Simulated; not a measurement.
# Band structure of GaP

GaP (space group P6₃mc, No. 186); a = 3.842 Å and c = 6.333 Å. The plot shows bands taken from an r²SCAN calculation by the program (a plane-wave cutoff of 500 eV and 12 × 12 × 4 k-points). Dots are the computed points. Zero is the top of the valence band.

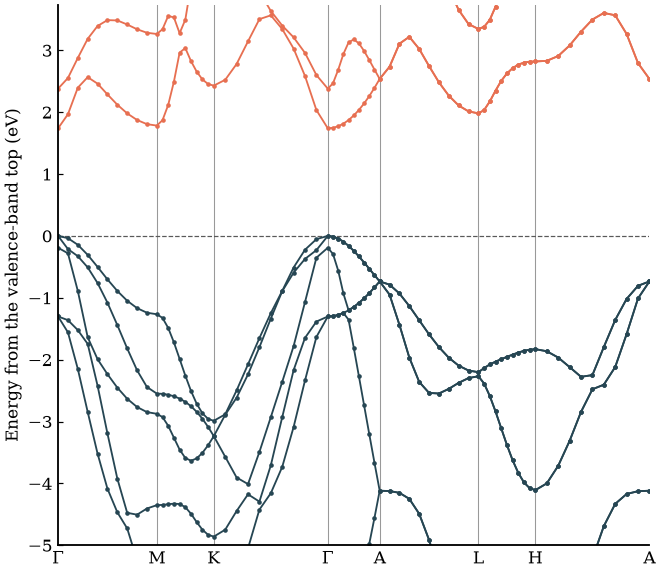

Both band edges lie at Γ on this path. The gap is 1.74 eV and direct on this path, to within 0.01 eV.

Measured cost: 9.8 s on 1 × NVIDIA H100 80GB HBM3 (shared by up to 6 runs) with 3 threads of AMD EPYC 7R13 (Zen 3), shared host (SCF and bands, r2SCAN, GaP, 4 atoms, k-mesh 12×12×4, cutoff 500 eV).
